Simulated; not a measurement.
## Ge₃H₂O₇: single-point calculation

The run: single-point calculation of Ge₃H₂O₇. Method and program: RKS BLYP-d3bj/ANO-RCC-VTZP.

The geometry comes from this level: r2SCAN-D4/def2-SVP. Figures and captions count atoms from 1; the log counts them from 0 in places.

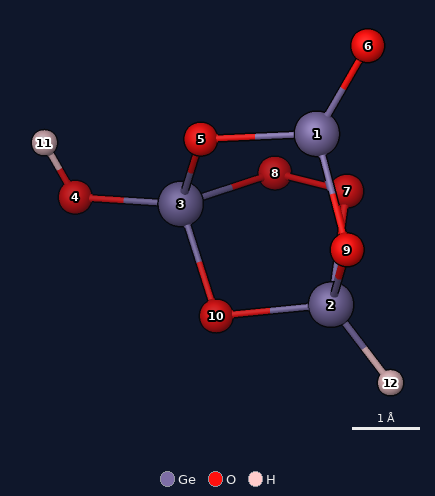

*The structure as given in the input (ball-and-stick view, seen at a tilt; atoms are numbered from 1 in the order of the input). Sticks mark near contacts.*

Bond lengths as drawn: Ge–H 1.51 Å, Ge–O 1.63 to 1.91 Å, H–O 0.97 Å and O–O 1.47 Å.

**Input**
```yaml
crystal:
  periodic: [false, false, false]
  atoms:
    - {symbol: Ge, position_ang: [1.401822, 0.908202, 0.966626]}
    - {symbol: Ge, position_ang: [1.057002, -1.263808, -0.810511]}
    - {symbol: Ge, position_ang: [-1.299788, -0.017333, 0.065013]}
    - {symbol: O, position_ang: [-3.018801, -0.023428, 0.267537]}
    - {symbol: O, position_ang: [-0.337986, 0.656379, 1.377220]}
    - {symbol: O, position_ang: [2.311979, 2.176084, 1.435992]}
    - {symbol: O, position_ang: [0.774503, 0.592830, -1.179830]}
    - {symbol: O, position_ang: [-0.649713, 0.886511, -1.389421]}
    - {symbol: O, position_ang: [2.020863, -0.764250, 0.570368]}
    - {symbol: O, position_ang: [-0.619601, -1.617776, -0.362488]}
    - {symbol: H, position_ang: [-3.311872, 0.632548, 0.918630]}
    - {symbol: H, position_ang: [1.671600, -2.165969, -1.859115]}
basis:
  gaussian: {orbitals: ANO-RCC-VTZP}
hamiltonian: {xc: {name: BLYP}, dispersion: d3bj}
scf: {lower_state_search: off}
output: {forces: true}
```

Machine: 4 threads of Intel Xeon @ 2.50GHz, 180 GiB of memory available, shared host.

Run as:
```bash
dft run in.yaml --threads 4 --pin off --events-out ev --progress --plain --max-ram 6963MiB
```

**What the program printed**
```
Functional definition: BLYP
  name "BLYP"
  cite "Becke, Phys. Rev. A 38, 3098 (1988) doi:10.1103/PhysRevA.38.3098"
  cite "Lee, Yang & Parr, Phys. Rev. B 37, 785 (1988) doi:10.1103/PhysRevB.37.785"
  parameter beta = 0.0042
  parameter a = 0.04918
  parameter b = 0.132
  parameter c = 0.2533
  parameter d = 0.349
  exchange = b88_x(beta = beta)
  correlation = lyp_c(a = a, b = b, c = c, d = d)
these checks for a lower state are left out or cut short: stability, starts, cluster_reference, orbital_swaps, neighbouring_geometries, increment
2927 factors; their error is unknown
mean field evaluation 1: about -185684.2610 eV, gradient 1.6e2 eV
mean field evaluation 2: about -185349.9006 eV, gradient 3.7e2 eV
mean field evaluation 4: about -185716.9513 eV, gradient 5.1e1 eV
mean field evaluation 8: about -185722.7724 eV, gradient 6.3e0 eV
mean field evaluation 16: about -185722.7474 eV, gradient 3.2e-1 eV
mean field evaluation 32: about -185722.7475 eV, gradient 5.0e-6 eV
mean field -185722.74749476 eV, -6825.1850830329 hartree, gradient 5.0e-6 eV, S^2 0.000000; 0 other end points of the search recorded, 0 dependent functions left out
the calculation of the forces begins
reference -185722.74798663 eV, -6825.1851011087 hartree; 77, 77 occupied and 290, 290 virtual orbitals, 2927 factors
Total energy: -185723.65841888 eV, -6825.2185588765 hartree
Relativity: scalar
Atom 0 at     1.401822     0.908202     0.966626 Å, force    -0.038147    -0.033982     0.033494 eV/Å
Atom 1 at     1.057002    -1.263808    -0.810511 Å, force     0.331541    -0.549701    -0.572185 eV/Å
Atom 2 at    -1.299788    -0.017333     0.065013 Å, force    -0.122413     0.046277     0.044307 eV/Å
Atom 3 at    -3.018801    -0.023428     0.267537 Å, force    -0.796110    -0.174109    -0.061903 eV/Å
Atom 4 at    -0.337986     0.656379     1.377220 Å, force    -0.249531     0.239483     0.789892 eV/Å
Atom 5 at     2.311979     2.176084     1.435992 Å, force     0.520513     0.720385     0.266025 eV/Å
Atom 6 at     0.774503     0.592830    -1.179830 Å, force     0.659169     0.362496    -0.415360 eV/Å
Atom 7 at    -0.649713     0.886511    -1.389421 Å, force    -0.524090     0.476585    -0.607440 eV/Å
Atom 8 at     2.020863    -0.764250     0.570368 Å, force     0.660347    -0.406927     0.397039 eV/Å
Atom 9 at    -0.619601    -1.617776    -0.362488 Å, force    -0.399443    -0.778322     0.017312 eV/Å
Atom 10 at    -3.311872     0.632548     0.918630 Å, force    -0.060423     0.138585     0.141850 eV/Å
Atom 11 at     1.671600    -2.165969    -1.859115 Å, force     0.018586    -0.040769    -0.033032 eV/Å
Dipole moment:    -0.575946    -0.818542    -0.442066 e Å
Checks for a lower state left out: stability, starts, cluster_reference, orbital_swaps, neighbouring_geometries, increment
```

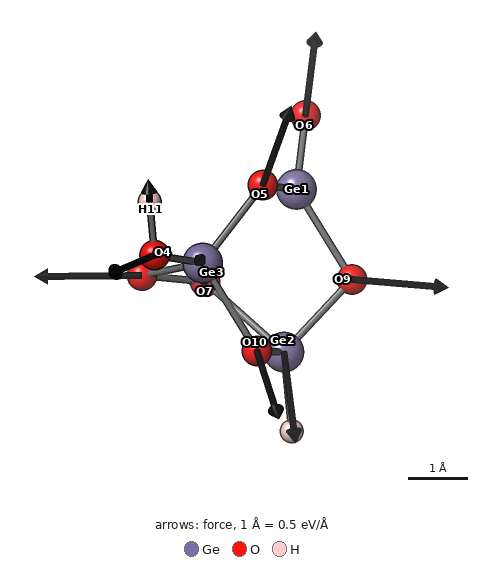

*Forces on the atoms as black arrows (ball-and-stick view, seen at a tilt; atoms are numbered from 1 in the order of the input); the smallest are left out.*

The largest act on O6, O8 (0.93 eV/Å); O10 (0.88 eV/Å); O9 (0.87 eV/Å); O5 (0.86 eV/Å), among others. The geometry is not a stationary point of this energy.

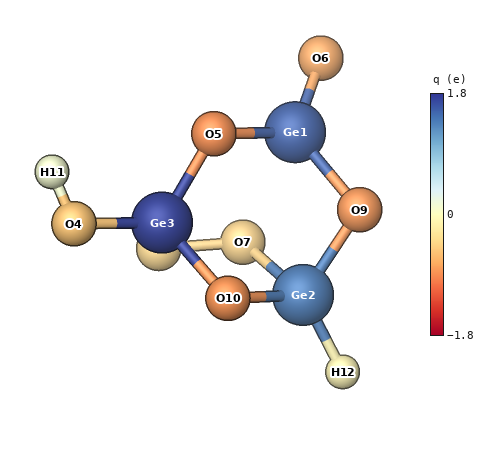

*Mulliken charges, as the colour of each atom (ball-and-stick view, seen at a tilt; atoms are numbered from 1 in the order of the input).*

By element: Ge +1.40 to +1.73, O −0.89 to −0.41 and H −0.10 to +0.12 e.

**Results in brief**

```csv
quantity,value
outcome,converged
total energy,−185723.6584 eV
mean-field energy,−185722.7480 eV
dispersion energy,−0.9104 eV
largest force (length of the vector),0.933 eV/Å
dipole moment,5.26 D
wall time,34 s (CPU time 2 min)
peak memory,1.5 GiB
```
